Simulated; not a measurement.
**Run report: Ga3HN3, geometry relaxation (part 1 of 4)**

Ga3HN3 (slab, 7 atoms in the cell), computed with DFT PBE, scalar-relativistic, plane waves, PAW, PAW set soft_1, spin-polarised.

The structure derives from a Materials Project entry. The input holds or restrains some coordinates.

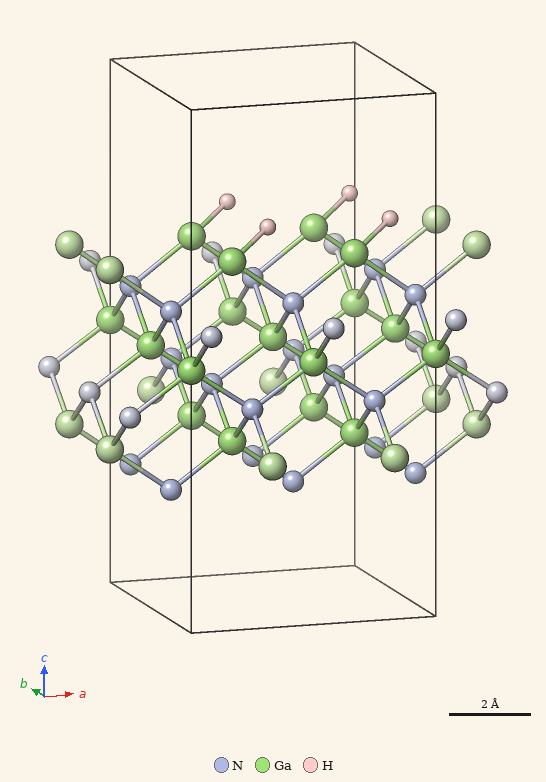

Figure 1. The structure as given in the input (ball-and-stick view of the 2 × 2 repeat of the cell, with the vacuum cut short, seen slightly off an axis; neighbours outside the cell are drawn fainter).

The input:
```yaml
crystal:
  lattice:
    - [3.2165072845, 0.0, 0.0]
    - [0.0, 3.2165072845, 0.0]
    - [0.0, 0.0, 21.2198073008]
  atoms:
    - { symbol: "N", position: [0.0, 0.5, 0.1885031256] }
    - { symbol: Ga, position: [0.5, 0.5, 0.2420948967] }
    - { symbol: "N", position: [0.5, 0.0, 0.2956866679] }
    - { symbol: Ga, position: [0.0, 0.0, 0.3470972837] }
    - { symbol: "N", position: [0.0, 0.5, 0.4029970648] }
    - { symbol: Ga, position: [0.5, 0.5, 0.458053514] }
    - { symbol: H, position: [0.875, 0.75, 0.4882575943], spin: 1.0 }
basis:
  ecutwfc: 420
kpoints:
  mp_grid: { grid: [8, 8, 1] }
hamiltonian:
  xc: pbe
  pseudopotentials: { kind: paw, paw: { folder: soft_1 } }
scf:
  occupations: { method: gaussian, width: 0.05 }
output:
  forces: true
  eigenvalues: true
  populations: true
magnetization:
  spin_polarized: true
relax:
  adjacent_minimum: "off"
  f_tol: 0.025
  max_steps: 16
  constraints: [{ sites: [0, 1, 2, 3, 4, 5] }, { sites: [6], fix: xy }]
efield:
  axis: 3
  dipole_correction: true
  ramp_width: 0.04
```

Run as:
```bash
dft run input.yaml --threads 2 --pin off --max-ram 6144MiB --backend cpu --events-out ev --progress --plain --runs-dir out
```

The program's output:
```
Engine: dft, x86_64-unknown-linux-gnu
Pseudopotentials: kind: paw
Pseudopotential: N, paw, valence charge 5, recommended cutoff 420 eV (normal), [file]
Pseudopotential: Ga, paw, valence charge 13, recommended cutoff 420 eV (normal), [file]
Pseudopotential: H, paw, valence charge 1, recommended cutoff 420 eV (normal), [file]
Functional definition: PBE
  parameter kappa = 0.804
  parameter beta = 0.06672455060314922
  exchange = pbe_x(kappa = kappa, mu = beta*pi^2/3)
  correlation = pbe_c(beta = beta)
Crystal: 7 atoms, lattice volume = 219.538 Å³
Basis set: ecut = 420 eV, 4303 PW (Γ), exchange–correlation on 48×48×288 points (8 copies of the dense FFT grid, shifted against one another)
Bands: 35, of which v1, the nominal top of the filled ones, is band 28 counted from 1 (27 counted from 0)
Symmetry: 1 space group operations
k-points: 34 of 64 (time reversal used)
Non-local potential: N, projectors of the file, l = 0: 2, l = 1: 2, l = 2: 1
Non-local potential: Ga, projectors of the file, l = 0: 2, l = 1: 2, l = 2: 3, l = 3: 1
Non-local potential: H, projectors of the file, l = 0: 2, l = 1: 1
PAW form: soft (Blöchl's): semilocal exchange-correlation on the pseudo side does not see the compensation charge
PAW one-centre angular grid: N, 110 points (default); XC on 64 Gauss nodes
PAW one-centre angular grid: Ga, 590 points (default); XC on 64 Gauss nodes
PAW one-centre angular grid: H, 110 points (default); XC on 64 Gauss nodes
Initial density: superposition of atomic densities (neutral atoms: chi_scale 0, normalization atom)
Starting moments: Σ|m| = 1 μB on 1 of 7 sites
Initial wavefunctions: pseudopotential atomic-orbital guess
Functional: x = pbe(κ = 0.804, μ = 0.2195149727645171), c = pbe(β = 0.06672455060314922)
```

Cost: a run of the PBE relaxation behind this (7 atoms in its input) needed 1.9 min (wall time) on 2 threads of AMD EPYC 9R45 (Zen 5), with a peak memory of 1.3 GiB. The host was shared, so the time is rough. The program was a development build.
